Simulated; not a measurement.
**Molecular dynamics of C₂H₇GaO₃**

The run: molecular dynamics of C₂H₇GaO₃. Method and program: RKS revPBE/def2-SVP.

The geometry comes from this level: PBE0-D4/def2-TZVP. Figures and captions count atoms from 1; the log counts them from 0 in places.

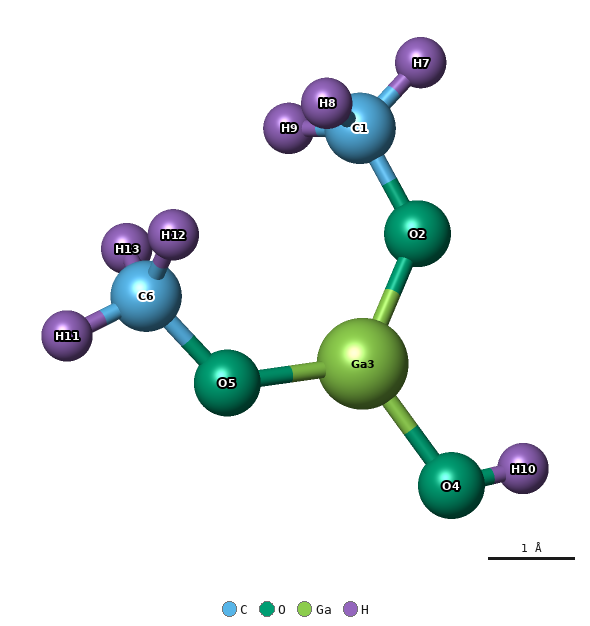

The structure as given in the input (ball-and-stick view, seen at a tilt; atoms are numbered from 1 in the order of the input). Sticks mark near contacts. Bond lengths as drawn: C–H 1.09 to 1.10 Å, C–O 1.41 Å, Ga–O 1.77 to 1.78 Å and H–O 0.96 Å.

### Input file
```yaml
crystal:
  periodic: [false, false, false]
  atoms:
    - {symbol: C, position_ang: [0.348098, -1.358372, 1.312106]}
    - {symbol: O, position_ang: [1.329715, -0.709955, 0.542713]}
    - {symbol: Ga, position_ang: [1.037183, 0.563806, -0.662661]}
    - {symbol: O, position_ang: [2.453769, 1.240420, -1.477803]}
    - {symbol: O, position_ang: [-0.539185, 1.220400, -1.124398]}
    - {symbol: C, position_ang: [-1.774242, 0.793331, -0.606159]}
    - {symbol: H, position_ang: [0.821875, -2.190160, 1.841439]}
    - {symbol: H, position_ang: [-0.465317, -1.770568, 0.703154]}
    - {symbol: H, position_ang: [-0.093855, -0.692456, 2.063188]}
    - {symbol: H, position_ang: [3.270479, 0.838826, -1.172063]}
    - {symbol: H, position_ang: [-2.547882, 1.477984, -0.965039]}
    - {symbol: H, position_ang: [-2.038004, -0.216056, -0.944505]}
    - {symbol: H, position_ang: [-1.802623, 0.802820, 0.490016]}
basis:
  gaussian: {orbitals: def2-SVP}
hamiltonian: {xc: {name: revPBE}}
md: {timestep: 0.5 fs, n_steps: 30, ensemble: nve, temperature: 700, initial_velocities: maxwell_boltzmann, seed: 409}
```

Run on 4 threads of Intel Xeon @ 2.50GHz, 15 GiB of memory available, shared host.

Command:
```bash
dft run in.yaml --threads 4 --pin off --events-out ev --progress --plain --max-ram 11315MiB
```

### What the program printed
```
Functional definition: revPBE
  name "revPBE"
  cite "Zhang & Yang, Phys. Rev. Lett. 80, 890 (1998) doi:10.1103/PhysRevLett.80.890"
  cite "Perdew, Burke & Ernzerhof, Phys. Rev. Lett. 77, 3865 (1996) doi:10.1103/PhysRevLett.77.3865"
  parameter kappa = 1.245
  parameter beta = 0.06672455060314922
  exchange = pbe_x(kappa = kappa, mu = beta*pi^2/3)
  correlation = pbe_c(beta = beta)
1506 factors; their error is unknown
mean field evaluation 1: about -60670.4721 eV, gradient 9.8e1 eV
mean field evaluation 2: about -60603.9014 eV, gradient 2.0e2 eV
mean field evaluation 4: about -60688.3840 eV, gradient 1.7e1 eV
mean field evaluation 8: about -60689.0005 eV, gradient 2.3e-1 eV
mean field evaluation 16: about -60688.9445 eV, gradient 4.1e-4 eV
mean field -60688.94452424 eV, -2230.2775748216 hartree, gradient 2.9e-5 eV, S^2 0.000000; 0 other end points of the search recorded, 0 dependent functions left out
the calculation of the forces begins
reference -60688.94457618 eV, -2230.2775767306 hartree; 37, 37 occupied and 100, 100 virtual orbitals, 1506 factors
md step     0: t =     0.00 fs  T =   700.0 K  F+E_penalty+E_count = -60688.94452424 eV  E_kin = 0.995302 eV  conserved = -60687.94922224 eV  (29 SCF iters)
these checks for a lower state are left out or cut short: starts, cluster_reference, orbital_swaps, neighbouring_geometries, increment
1506 factors; their error is unknown
mean field -60688.91540942 eV, -2230.2765048720 hartree, gradient 1.2e-5 eV, S^2 0.000000; 0 other end points of the search recorded, 0 dependent functions left out
the calculation of the forces begins
reference -60688.91546131 eV, -2230.2765067788 hartree; 37, 37 occupied and 100, 100 virtual orbitals, 1506 factors
md step     1: t =     0.50 fs  T =   680.0 K  F+E_penalty+E_count = -60688.91540942 eV  E_kin = 0.966865 eV  conserved = -60687.94854444 eV  (32 SCF iters)
[... from here on the SCF iterations and repeated set-up lines of each step are left out, up to the last step ...]
md step     2: t =     1.00 fs  T =   638.1 K  F+E_penalty+E_count = -60688.85470325 eV  E_kin = 0.907261 eV  conserved = -60687.94744267 eV  (33 SCF iters)
md step     3: t =     1.50 fs  T =   585.7 K  F+E_penalty+E_count = -60688.77916718 eV  E_kin = 0.832766 eV  conserved = -60687.94640093 eV  (33 SCF iters)
md step     4: t =     2.00 fs  T =   533.8 K  F+E_penalty+E_count = -60688.70482180 eV  E_kin = 0.759015 eV  conserved = -60687.94580671 eV  (33 SCF iters)
md step     5: t =     2.50 fs  T =   489.0 K  F+E_penalty+E_count = -60688.64105104 eV  E_kin = 0.695297 eV  conserved = -60687.94575426 eV  (33 SCF iters)
md step     6: t =     3.00 fs  T =   452.2 K  F+E_penalty+E_count = -60688.58905160 eV  E_kin = 0.643015 eV  conserved = -60687.94603612 eV  (33 SCF iters)
md step     7: t =     3.50 fs  T =   420.9 K  F+E_penalty+E_count = -60688.54476681 eV  E_kin = 0.598440 eV  conserved = -60687.94632708 eV  (32 SCF iters)
md step     8: t =     4.00 fs  T =   391.9 K  F+E_penalty+E_count = -60688.50369195 eV  E_kin = 0.557291 eV  conserved = -60687.94640114 eV  (33 SCF iters)
md step     9: t =     4.50 fs  T =   364.4 K  F+E_penalty+E_count = -60688.46435084 eV  E_kin = 0.518121 eV  conserved = -60687.94623021 eV  (33 SCF iters)
md step    10: t =     5.00 fs  T =   339.7 K  F+E_penalty+E_count = -60688.42887949 eV  E_kin = 0.482936 eV  conserved = -60687.94594374 eV  (33 SCF iters)
md step    11: t =     5.50 fs  T =   320.4 K  F+E_penalty+E_count = -60688.40125060 eV  E_kin = 0.455538 eV  conserved = -60687.94571267 eV  (33 SCF iters)
md step    12: t =     6.00 fs  T =   308.8 K  F+E_penalty+E_count = -60688.38478459 eV  E_kin = 0.439135 eV  conserved = -60687.94565005 eV  (32 SCF iters)
md step    13: t =     6.50 fs  T =   305.7 K  F+E_penalty+E_count = -60688.38046975 eV  E_kin = 0.434711 eV  conserved = -60687.94575844 eV  (32 SCF iters)
md step    14: t =     7.00 fs  T =   310.1 K  F+E_penalty+E_count = -60688.38691250 eV  E_kin = 0.440981 eV  conserved = -60687.94593198 eV  (32 SCF iters)
md step    15: t =     7.50 fs  T =   320.6 K  F+E_penalty+E_count = -60688.40188508 eV  E_kin = 0.455870 eV  conserved = -60687.94601544 eV  (33 SCF iters)
md step    16: t =     8.00 fs  T =   336.6 K  F+E_penalty+E_count = -60688.42456226 eV  E_kin = 0.478653 eV  conserved = -60687.94590961 eV  (33 SCF iters)
md step    17: t =     8.50 fs  T =   359.5 K  F+E_penalty+E_count = -60688.45685918 eV  E_kin = 0.511182 eV  conserved = -60687.94567669 eV  (31 SCF iters)
md step    18: t =     9.00 fs  T =   391.6 K  F+E_penalty+E_count = -60688.50238809 eV  E_kin = 0.556842 eV  conserved = -60687.94554587 eV  (33 SCF iters)
md step    19: t =     9.50 fs  T =   434.1 K  F+E_penalty+E_count = -60688.56302760 eV  E_kin = 0.617258 eV  conserved = -60687.94576978 eV  (32 SCF iters)
md step    20: t =    10.00 fs  T =   484.4 K  F+E_penalty+E_count = -60688.63523372 eV  E_kin = 0.688813 eV  conserved = -60687.94642054 eV  (32 SCF iters)
md step    21: t =    10.50 fs  T =   535.7 K  F+E_penalty+E_count = -60688.70901092 eV  E_kin = 0.761701 eV  conserved = -60687.94731021 eV  (32 SCF iters)
md step    22: t =    11.00 fs  T =   578.5 K  F+E_penalty+E_count = -60688.77071390 eV  E_kin = 0.822615 eV  conserved = -60687.94809894 eV  (31 SCF iters)
md step    23: t =    11.50 fs  T =   604.6 K  F+E_penalty+E_count = -60688.80815968 eV  E_kin = 0.859676 eV  conserved = -60687.94848322 eV  (32 SCF iters)
md step    24: t =    12.00 fs  T =   609.7 K  F+E_penalty+E_count = -60688.81528255 eV  E_kin = 0.866950 eV  conserved = -60687.94833297 eV  (32 SCF iters)
md step    25: t =    12.50 fs  T =   595.3 K  F+E_penalty+E_count = -60688.79418603 eV  E_kin = 0.846448 eV  conserved = -60687.94773818 eV  (31 SCF iters)
md step    26: t =    13.00 fs  T =   567.5 K  F+E_penalty+E_count = -60688.75381523 eV  E_kin = 0.806848 eV  conserved = -60687.94696686 eV  (33 SCF iters)
md step    27: t =    13.50 fs  T =   534.2 K  F+E_penalty+E_count = -60688.70592786 eV  E_kin = 0.759598 eV  conserved = -60687.94632957 eV  (32 SCF iters)
md step    28: t =    14.00 fs  T =   502.4 K  F+E_penalty+E_count = -60688.66039569 eV  E_kin = 0.714383 eV  conserved = -60687.94601262 eV  (33 SCF iters)
md step    29: t =    14.50 fs  T =   475.6 K  F+E_penalty+E_count = -60688.62229569 eV  E_kin = 0.676295 eV  conserved = -60687.94600049 eV  (33 SCF iters)
these checks for a lower state are left out or cut short: starts, cluster_reference, orbital_swaps, neighbouring_geometries, increment
1506 factors; their error is unknown
mean field -60688.59200145 eV, -2230.2646198483 hartree, gradient 2.5e-5 eV, S^2 0.000000; 0 other end points of the search recorded, 0 dependent functions left out
the calculation of the forces begins
reference -60688.59205368 eV, -2230.2646217678 hartree; 37, 37 occupied and 100, 100 virtual orbitals, 1506 factors
1506 factors; their error is unknown
mean field evaluation 256: about -60687.8535 eV, gradient 2.0e1 eV
mean field -60688.59200145 eV, -2230.2646198483 hartree, gradient 2.5e-5 eV, S^2 0.000000; 1 other end points of the search recorded, 0 dependent functions left out
the calculation of the forces begins
reference -60688.59205368 eV, -2230.2646217678 hartree; 37, 37 occupied and 100, 100 virtual orbitals, 1506 factors
md step    30: t =    15.00 fs  T =   454.2 K  F+E_penalty+E_count = -60688.59200145 eV  E_kin = 0.645866 eV  conserved = -60687.94613513 eV  (31 SCF iters)
```

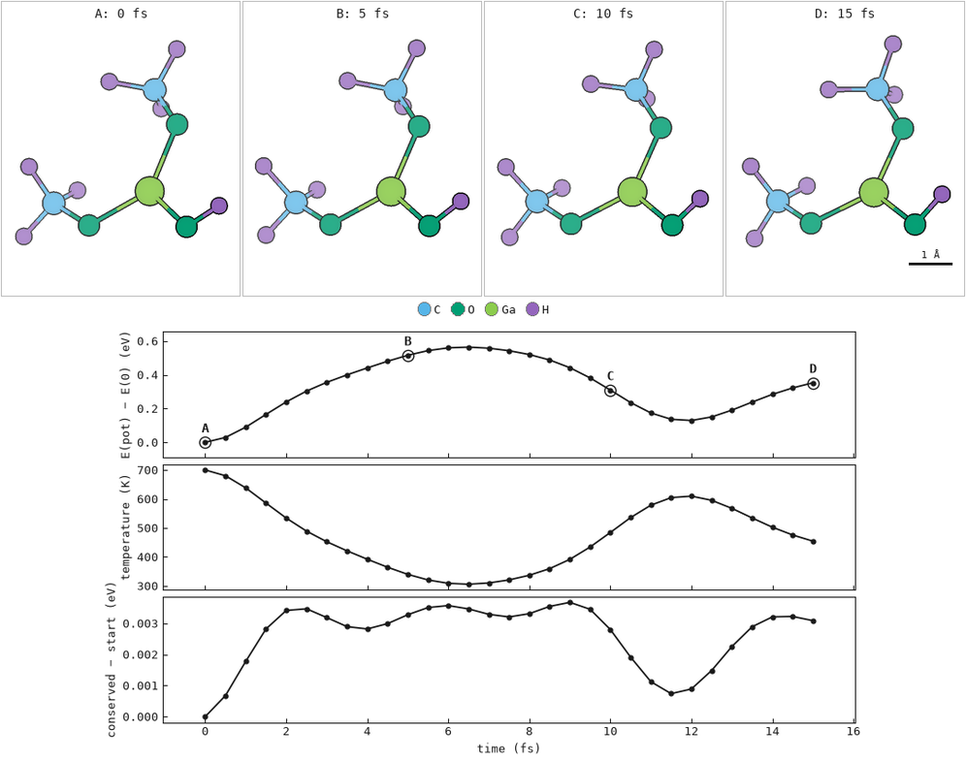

Frames of the molecular dynamics (ball-and-stick, seen at a tilt) above the curves, on which the letters mark them. The trajectory kept here has 31 frames over 15 fs. The temperature starts at 700 K, ranges from 306 to 700 K and averages 487 K over the second half. The potential energy ends 0.353 eV above its first value. The conserved quantity stays within 0.0037 eV. After an unweighted best fit of the last frame on the first, the root-mean-square displacement is 0.17 Å, and H9 has moved furthest (0.33 Å).

```
Total energy: -60688.59205368 eV, -2230.2646217678 hartree
Atom 0 at     0.341446    -1.398878     1.255904 Å, force    -0.580085    -0.261133     1.608801 eV/Å
Atom 1 at     1.305916    -0.601367     0.596250 Å, force     0.077241    -1.190642     1.126113 eV/Å
Atom 2 at     1.035025     0.584799    -0.681345 Å, force     0.365755     0.672603    -0.713912 eV/Å
Atom 3 at     2.560724     1.190074    -1.453114 Å, force     0.486041    -0.765788     0.323743 eV/Å
Atom 4 at    -0.581691     1.163043    -1.142949 Å, force     0.138802     0.356002    -0.408277 eV/Å
Atom 5 at    -1.821444     0.762718    -0.528071 Å, force     1.812827    -0.706049    -1.609706 eV/Å
Atom 6 at     0.781602    -2.400591     1.594639 Å, force    -0.166280     0.624136    -0.711802 eV/Å
Atom 7 at    -0.595052    -1.609068     0.618370 Å, force     0.815720     0.157525     0.831873 eV/Å
Atom 8 at     0.039604    -0.956171     2.326775 Å, force     0.147785    -0.336356    -1.878088 eV/Å
Atom 9 at     3.276180     0.554889    -1.156020 Å, force    -0.703300     0.751308    -0.299073 eV/Å
Atom 10 at    -2.466297     1.573443    -0.833438 Å, force    -1.294844     0.313258     0.101864 eV/Å
Atom 11 at    -2.080497    -0.237889    -0.989397 Å, force    -0.552778     0.564444     0.573001 eV/Å
Atom 12 at    -1.665066     0.707120     0.539697 Å, force    -0.546884    -0.179306     1.055463 eV/Å
Dipole moment:    -0.264094    -0.348549     0.262784 e Å
```

### Trajectory as extended XYZ (Å, eV, eV/Å), 8 of the 31 frames kept, from step=0 to step=30
```
13
Properties=species:S:1:pos:R:3:forces:R:3 step=0 time_fs=0.0 energy=-60688.94452 temperature=700.0
C     0.3481   -1.3584    1.3121    0.1809   0.1294  -0.1553
O     1.3297   -0.7100    0.5427    0.5241  -0.3258   0.2358
Ga    1.0372    0.5638   -0.6627    0.1337   0.0127  -0.0258
O     2.4538    1.2404   -1.4778   -0.0442   0.6398  -0.6219
O    -0.5392    1.2204   -1.1244   -0.2331   0.4880  -0.4255
C    -1.7742    0.7933   -0.6062    0.2446   0.0755  -0.0897
H     0.8219   -2.1902    1.8414    0.2126  -0.4976   0.3396
H    -0.4653   -1.7706    0.7032   -0.4821  -0.2842  -0.2548
H    -0.0939   -0.6925    2.0632   -0.2923   0.3022   0.4729
H     3.2705    0.8388   -1.1721    0.6126  -0.3332   0.2600
H    -2.5479    1.4780   -0.9650   -0.4955   0.3589  -0.1763
H    -2.0380   -0.2161   -0.9445   -0.2413  -0.5606  -0.1613
H    -1.8026    0.8028    0.4900   -0.1200  -0.0051   0.6025
13
Properties=species:S:1:pos:R:3:forces:R:3 step=4 time_fs=2.0 energy=-60688.70482 temperature=533.8
C     0.3445   -1.3590    1.3055   -0.7376   0.3785   0.4014
O     1.3281   -0.6903    0.5432    0.0953  -0.4897   0.5127
Ga    1.0357    0.5660   -0.6644    0.3746   0.1520  -0.2039
O     2.4662    1.2318   -1.4721   -0.3370   0.7406  -0.6656
O    -0.5373    1.2116   -1.1216   -0.5924   0.3114  -0.5938
C    -1.7634    0.7864   -0.6043    0.1375  -0.6365  -0.3534
H     0.8816   -2.2276    1.7318   -0.2739  -0.1020   0.5753
H    -0.5139   -1.7892    0.6984    0.4167   0.3126   0.2282
H    -0.1343   -0.6740    2.1272    0.7011  -1.0290  -0.8430
H     3.2672    0.8021   -1.1769    0.8154  -0.4523   0.3332
H    -2.5433    1.4414   -0.8931   -1.2548   1.4963  -0.8779
H    -2.1563   -0.2006   -0.8930    0.3928  -0.6775  -0.4893
H    -1.8387    0.7986    0.4562    0.2622  -0.0043   1.9759
13
Properties=species:S:1:pos:R:3:forces:R:3 step=9 time_fs=4.5 energy=-60688.46435 temperature=364.4
C     0.3370   -1.3587    1.2991   -0.3033  -0.6449   0.4723
O     1.3264   -0.6674    0.5457   -0.2955  -0.6205   0.8046
Ga    1.0341    0.5689   -0.6668    0.7298   0.2575  -0.3580
O     2.4813    1.2232   -1.4669    1.0402  -0.1055  -0.1193
O    -0.5372    1.2016   -1.1202   -1.0701   0.1488  -0.7253
C    -1.7507    0.7754   -0.6028   -2.5893  -0.1331   1.0000
H     0.9381   -2.2757    1.6252   -1.0074   0.6813   0.6192
H    -0.5520   -1.7954    0.7039    0.8403   0.6201   0.3100
H    -0.1479   -0.7036    2.1638    1.0157  -1.2120  -1.0981
H     3.2950    0.7384   -1.1691   -0.7000   0.3855  -0.1891
H    -2.5920    1.4657   -0.8458    0.3197   0.4763  -0.5472
H    -2.2787   -0.2113   -0.8538    1.3436   0.1901  -0.4953
H    -1.8682    0.7928    0.5048    0.6765  -0.0434   0.3261
13
Properties=species:S:1:pos:R:3:forces:R:3 step=13 time_fs=6.5 energy=-60688.38047 temperature=305.7
C     0.3300   -1.3605    1.2955    0.8345  -1.3525  -0.2320
O     1.3243   -0.6508    0.5498   -0.4189  -0.6595   0.9491
Ga    1.0332    0.5714   -0.6689    0.9425   0.3328  -0.4580
O     2.4957    1.2163   -1.4633    1.0058  -0.2527  -0.0345
O    -0.5398    1.1941   -1.1210   -1.3417   0.0465  -0.7465
C    -1.7489    0.7659   -0.5985   -3.8148   0.7403   1.9975
H     0.9433   -2.2889    1.5666   -1.0515   0.6513   0.7207
H    -0.5491   -1.7754    0.7205    0.3710   0.4176  -0.1462
H    -0.1174   -0.7770    2.1490    0.5371  -0.3358  -0.0822
H     3.2953    0.6996   -1.1683   -0.7947   0.4952  -0.2250
H    -2.6243    1.5100   -0.8330    1.3586  -0.4953  -0.1769
H    -2.3228   -0.2156   -0.8438    1.6260   0.4883  -0.4641
H    -1.8646    0.7864    0.5648    0.7462  -0.0762  -1.1019
13
Properties=species:S:1:pos:R:3:forces:R:3 step=17 time_fs=8.5 energy=-60688.45686 temperature=359.5
C     0.3257   -1.3665    1.2909    2.0358  -1.4450  -1.5366
O     1.3212   -0.6357    0.5561   -0.4050  -0.7258   1.0781
Ga    1.0329    0.5741   -0.6712    0.9648   0.4527  -0.5749
O     2.5123    1.2089   -1.4598   -0.2330   0.3529  -0.3327
O    -0.5457    1.1867   -1.1236   -1.3463  -0.0202  -0.7079
C    -1.7588    0.7588   -0.5879   -3.0360   1.4798   2.0342
H     0.9103   -2.2794    1.5356   -0.4725  -0.1462   0.7949
H    -0.5335   -1.7400    0.7308   -0.5235   0.0372  -0.7725
H    -0.0678   -0.8616    2.1340   -0.3370   0.9676   1.6824
H     3.2690    0.6772   -1.1747    0.3195  -0.1843   0.1533
H    -2.6080    1.5375   -0.8276    1.2779  -0.7559  -0.0026
H    -2.3068   -0.2034   -0.8518    1.2351   0.1006  -0.4743
H    -1.8333    0.7771    0.5862    0.5201  -0.1133  -1.3414
13
Properties=species:S:1:pos:R:3:forces:R:3 step=21 time_fs=10.5 energy=-60688.70901 temperature=535.7
C     0.3274   -1.3767    1.2819    1.4270  -0.0919  -1.1984
O     1.3172   -0.6225    0.5651   -0.3057  -0.9044   1.2207
Ga    1.0331    0.5770   -0.6739    0.7974   0.5936  -0.6926
O     2.5285    1.2024   -1.4571   -0.9089   0.6803  -0.4484
O    -0.5547    1.1792   -1.1279   -0.9993   0.0038  -0.6468
C    -1.7781    0.7563   -0.5711   -0.8135   1.6495   1.1620
H     0.8599   -2.2766    1.5345    0.3118  -1.1784   0.6973
H    -0.5359   -1.7022    0.7135   -0.7635  -0.0318  -0.7709
H    -0.0281   -0.9138    2.1762   -0.3448   0.9102   1.2908
H     3.2534    0.6484   -1.1758    0.8962  -0.5860   0.3465
H    -2.5458    1.5385   -0.8230    0.1664  -0.1869  -0.0637
H    -2.2449   -0.1888   -0.8780    0.3930  -0.6982  -0.5199
H    -1.7825    0.7634    0.5599    0.1437  -0.1599  -0.3765
13
Properties=species:S:1:pos:R:3:forces:R:3 step=26 time_fs=13.0 energy=-60688.75381 temperature=567.5
C     0.3353   -1.3899    1.2662   -0.1768   0.4863   0.7990
O     1.3111   -0.6090    0.5805   -0.1353  -1.1789   1.3017
Ga    1.0340    0.5811   -0.6778    0.5169   0.7033  -0.7666
O     2.5463    1.1959   -1.4550    0.2404  -0.3794   0.1145
O    -0.5692    1.1700   -1.1354   -0.2947   0.1839  -0.5456
C    -1.8050    0.7596   -0.5458    1.6935  -0.1050  -0.9499
H     0.8109   -2.3304    1.5669    0.2183  -0.5974  -0.0055
H    -0.5724   -1.6546    0.6571    0.2520   0.2059   0.2440
H     0.0068   -0.9372    2.2822    0.1703  -0.1105  -1.1850
H     3.2710    0.5894   -1.1627   -0.3603   0.4125  -0.1464
H    -2.4685    1.5374   -0.8226   -1.6304   1.0734  -0.3237
H    -2.1481   -0.2052   -0.9368   -0.2768  -0.4629  -0.1174
H    -1.7125    0.7374    0.5177   -0.2171  -0.2312   1.5808
13
Properties=species:S:1:pos:R:3:forces:R:3 step=30 time_fs=15.0 energy=-60688.59200 temperature=454.2
C     0.3414   -1.3989    1.2559   -0.5801  -0.2611   1.6088
O     1.3059   -0.6014    0.5962    0.0772  -1.1906   1.1261
Ga    1.0350    0.5848   -0.6813    0.3658   0.6726  -0.7139
O     2.5607    1.1901   -1.4531    0.4860  -0.7658   0.3237
O    -0.5817    1.1630   -1.1429    0.1388   0.3560  -0.4083
C    -1.8214    0.7627   -0.5281    1.8128  -0.7060  -1.6097
H     0.7816   -2.4006    1.5946   -0.1663   0.6241  -0.7118
H    -0.5951   -1.6091    0.6184    0.8157   0.1575   0.8319
H     0.0396   -0.9562    2.3268    0.1478  -0.3364  -1.8781
H     3.2762    0.5549   -1.1560   -0.7033   0.7513  -0.2991
H    -2.4663    1.5734   -0.8334   -1.2948   0.3133   0.1019
H    -2.0805   -0.2379   -0.9894   -0.5528   0.5644   0.5730
H    -1.6651    0.7071    0.5397   -0.5469  -0.1793   1.0555
```

### Results in brief

```csv
quantity,value
outcome,finished
mean temperature over the second half,487 K
trajectory,"30 steps, 15 fs"
ensemble,nve
temperature in the input,700 K
time step,0.5 fs
potential energy (last step),−60688.5921 eV
SCF solution under orbital rotations (last step),stable
largest force (length of the vector) (last step),2.525 eV/Å
dipole moment (last step),2.45 D
wall time,57 s (CPU time 3.5 min)
peak memory,0.65 GiB
```

So short a trajectory is not equilibrated.
